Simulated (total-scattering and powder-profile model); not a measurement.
# What X-rays and neutrons weigh differently in Ca₅Ga₂N₄

Ca₅Ga₂N₄, orthorhombic, space group Cmce (No. 64), a = 4.855 Å, b = 11.138 Å and c = 14.305 Å (computed by DFT). Both functions were computed from this structure, cut at Q = 25 Å⁻¹.

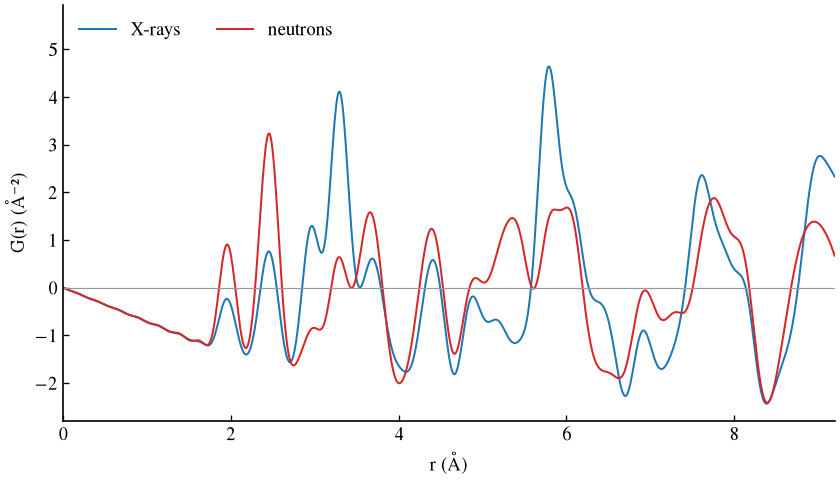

Every pair of atoms contributes at the same distance to both curves, but not with the same weight, since it counts by the product of what both atoms scatter. Ga–Ga pairs, nearest at 2.94 Å, have a weight of 3.22 with X-rays and 1.13 with neutrons (1 would be a pair of average scatterers). X-rays weigh atoms by their electrons (Ga 31, Ca 20 and N 7), neutrons by nuclear scattering lengths (Ga 7.3 fm, Ca 4.7 fm and N 9.4 fm). Whether Ca₅Ga₂N₄ takes this structure at room conditions isn't tested here.
